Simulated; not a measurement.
**Single-point calculation, with input and output: AlNi**

System: AlNi (P4/mmm, 2 atoms in the cell).
Method: DFT, PBE, plane waves, PAW, no spin polarisation.

The structure derives from an entry of the Crystallography Open Database. Some settings of this run were made unusual or wrong on purpose. Figures and captions count atoms from 1; the log counts them from 0 in places.

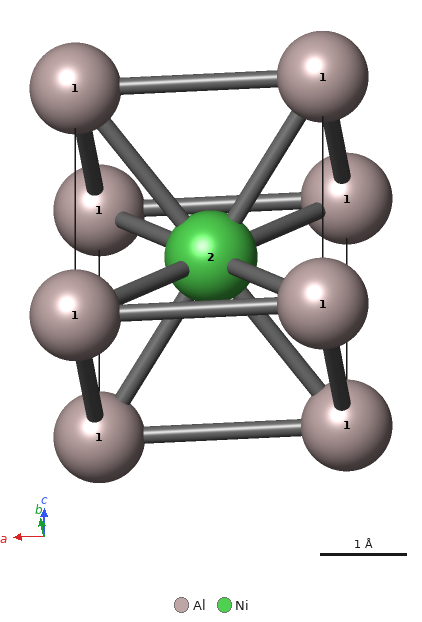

**Figure 1.** The structure (ball-and-stick view of the cell of the calculation, seen at an oblique angle; atoms are numbered from 1 in the order of the input).

The input:
```yaml
crystal:
  lattice:
    - [2.893083528, 0.0, 0.0]
    - [0.0, 2.893083528, 0.0]
    - [0.0, 0.0, 3.0377377044]
  atoms:
    - { symbol: Al, position: [0.0, 0.0, 0.0] }
    - { symbol: Ni, position: [0.5, 0.5, 0.5] }
basis:
  ecutwfc: 420
kpoints:
  mp_grid: { grid: [20, 20, 20] }
hamiltonian:
  xc: pbe
scf:
  occupations: { method: gaussian, width: 2.0 }
  max_iter: 80
output:
  forces: true
  eigenvalues: true
  stress: true
```

Launch command:
```bash
dft run input.yaml --threads 2 --pin off --max-ram 5120MiB --backend cpu --events-out ev --progress --plain --runs-dir out
```

The program's output:
```
band count auto-derived: 17 (N_el = 21.0; filled up to band 11; 15 by the electrons, moments and atoms)
Engine: dft, aarch64-unknown-linux-gnu
Pseudopotentials: kind: paw
Pseudopotential: Al, paw, valence charge 3, recommended cutoff 420 eV (normal), Al.paw
Pseudopotential: Ni, paw, valence charge 18, recommended cutoff 420 eV (normal), Ni.paw
Functional definition: PBE
  parameter kappa = 0.804
  parameter beta = 0.06672455060314922
  exchange = pbe_x(kappa = kappa, mu = beta*pi^2/3)
  correlation = pbe_c(beta = beta)
Crystal: 2 atoms, lattice volume = 25.426 Å³
Basis set: ecut = 420 eV, 471 PW (Γ), exchange–correlation on 40×40×48 points (8 copies of the dense FFT grid, shifted against one another)
Bands: 17, of which v1, the nominal top of the filled ones, is band 11 counted from 1 (10 counted from 0)
Symmetry: 16 space group operations
Space group: P4/mmm (ITA 123), of the structure as read, at distance tolerance 2.9e-5 Å
k-points: 726 of 8000
Non-local potential: Al, projectors of the file, l = 0: 2, l = 1: 2, l = 2: 1
Non-local potential: Ni, projectors of the file, l = 0: 3, l = 1: 2, l = 2: 3, l = 3: 1
PAW form: soft (Blöchl's): semilocal exchange-correlation on the pseudo side does not see the compensation charge
PAW one-centre angular grid: Al, 110 points (default); XC on 64 Gauss nodes
PAW one-centre angular grid: Ni, 590 points (default); XC on 64 Gauss nodes
Initial density: superposition of atomic densities (neutral atoms: chi_scale 0, normalization atom), corrected by the library's trained network
Initial wavefunctions: pseudopotential atomic-orbital guess
Functional: x = pbe(κ = 0.804, μ = 0.2195149727645171), c = pbe(β = 0.06672455060314922)
SCF iter   1: F=—  HF=-6379.472229 eV  |F-HF|=—  |Δ(HF+E_count)|=         —  Δρ=3.58e-2  dr2=2.72e-1  ethr=1.77e-3  ⟨swp⟩=4.4  Hψ=51628  notcnv=0
preconditioner: auto → none  [metal: Δε(μ)=0.005 eV  Ē_g=11.523 eV  σ=2.000 eV  W_gap=0.00  n_scr=6 (ndim 8)  ℏωp=26.6 eV  f_vac=0.000  D(μ)=1.09/eV (n_scr^D=6)  sad-step TF]
SCF iter   2: F=—  HF=-6379.457416 eV  |F-HF|=—  |Δ(HF+E_count)|=   1.48e-2  Δρ=2.49e-2  dr2=1.42e-1  ethr=1.30e-3  ⟨swp⟩=1.0  Hψ=18150  notcnv=0
SCF iter   3: F=—  HF=-6379.440898 eV  |F-HF|=—  |Δ(HF+E_count)|=   1.65e-2  Δρ=8.28e-3  dr2=1.45e-2  ethr=6.75e-4  ⟨swp⟩=1.0  Hψ=12342  notcnv=0
SCF iter   4: F=—  HF=-6379.439098 eV  |F-HF|=—  |Δ(HF+E_count)|=   1.80e-3  Δρ=5.84e-4  dr2=2.17e-5  ethr=6.89e-5  ⟨swp⟩=1.0  Hψ=12694  notcnv=0
SCF iter   5: F=—  HF=-6379.439177 eV  |F-HF|=—  |Δ(HF+E_count)|=   7.90e-5  Δρ=3.01e-5  dr2=2.39e-7  ethr=1.03e-7  ⟨swp⟩=2.0  Hψ=20707  notcnv=0
SCF iter   6: F=-6379.439177 eV  HF=-6379.439177 eV  |F-HF|=1.22e-9  |Δ(HF+E_count)|=   1.21e-7  Δρ=5.16e-6  dr2=4.38e-9  ethr=4.76e-10  ⟨swp⟩=6.3  Hψ=55763  notcnv=0
SCF 1 converged in 6 iterations: F = -6379.439177 eV  dr2 = 4.38e-9
  greatest PAW one-centre occupation: 1.001 electrons in one spin orbital (limit 2), on the Ni atom at site 1 (counted from 0), in its partial waves of l = 1
```

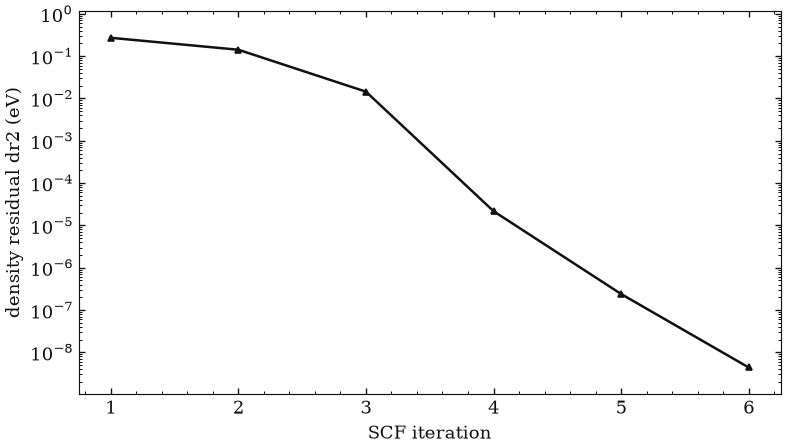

**Figure 2.** Convergence of the self-consistent field: density residual dr2 against the SCF iteration. The residual falls at every step.

```
SCF converged after 6 iterations
Free energy (F): -6379.439177 eV
Harris-Foulkes:  -6379.439177 eV  (|F-HF|=1.22e-9)
Internal energy: -6377.367683 eV  (E = F + TS)
E sigma→0 (E₀):  -6378.403430 eV
Entropy (-TS):   -2.071494 eV (-1035.747 meV/atom)
Fermi energy:    13.364123 eV
--- Per-component energies (eV) ---
  E_band       = -358.548596
  E_kinetic    = 307.744161
  E_local      = -4525.805500  (includes V_loc(G=0)·N_el)
  E_nonlocal   = 646.866876
  E_hartree    = 1941.798490
  E_xc         = -125.225483
  E_vxc        = -139.226056  (∫ρ·V_xc dr)
  E_paw        = -2098.602334  (= ΣΔE_a)
  E_vpaw       = -531.727212  (= ΣTr[D̂ρ^β])
  E_aug_tail   = 0.000516  (compensation charges beyond the density's cutoff)
  E_ewald      = -2524.144409
  E_smearing   = -2.071494  (= −TS)
  E_closure    = -0.000000  (closes the sum)
  Σ components = -6379.439177   (vs F -6379.439177, Δ=0.00e0)
--- Forces (eV/Å), atoms counted from 1 ---
  atom   1  Al    -0.00000000     0.00000000     0.00000000
  atom   2  Ni     0.00000000    -0.00000000     0.00000000
  max |Σ_I F_I| component: 3.00e-29 eV/Å
--- Stress (GPa, compression-positive) ---
        1.482391       0.000000       0.000000
        0.000000       1.482391       0.000000
        0.000000       0.000000       0.338989
  P = ⅓ Tr σ = 1.1013 GPa (11.013 kbar)
--- Band table (eV; the first three rows and the last of 726) ---
  k-point 0: bands = ["-90.5931", "-50.9963", "-50.9803", "-50.9803", "2.2462", "9.7274", "9.7672", "11.1981", "11.1981", "11.3099", "17.1292", "18.7685", "18.7685", "20.4951", "21.0223", "25.7075", "32.6423"]
  k-point 1: bands = ["-90.5931", "-50.9966", "-50.9803", "-50.9803", "2.2876", "9.7205", "9.7751", "11.1839", "11.1839", "11.3113", "16.7009", "18.8213", "18.8213", "20.9326", "21.0252", "25.8038", "32.1377"]
  k-point 2: bands = ["-90.5931", "-50.9974", "-50.9802", "-50.9802", "2.4115", "9.6946", "9.7983", "11.1434", "11.1434", "11.3153", "15.7977", "18.9783", "18.9783", "21.0339", "21.8455", "26.1150", "31.1289"]
  k-point 725: bands = ["-90.5900", "-51.0041", "-50.9984", "-50.9984", "8.9704", "8.9823", "8.9823", "11.6678", "11.7935", "14.9095", "14.9795", "14.9795", "16.2199", "16.8937", "16.8937", "17.3840", "19.9689"]
```

What the run reported:

```json
{"quantity": "outcome", "value": "converged"}
{"quantity": "space group (tolerance 0.01 Å)", "value": "P4/mmm (123)"}
{"quantity": "electrons treated", "value": "21"}
{"quantity": "free energy", "value": "−6379.4392 eV"}
{"quantity": "Fermi energy", "value": "13.364 eV"}
{"quantity": "gap on the k-point mesh", "value": "none (metallic)"}
{"quantity": "pressure", "value": "1.10 GPa"}
{"quantity": "largest force (length of the vector)", "value": "under 0.001 eV/Å"}
{"quantity": "hardware", "value": "2 threads of Arm Neoverse V2, 24 GiB of memory available, shared host"}
{"quantity": "wall time", "value": "6.5 s (CPU time 13 s)"}
{"quantity": "peak memory", "value": "0.53 GiB"}
```

What went wrong:

A setting was made wrong on purpose: a smearing of electronvolts (`scf.occupations`). So wide a smearing fills empty bands and washes out gaps and moments. The program still converged, but the numbers can't be taken as results for the intended system.
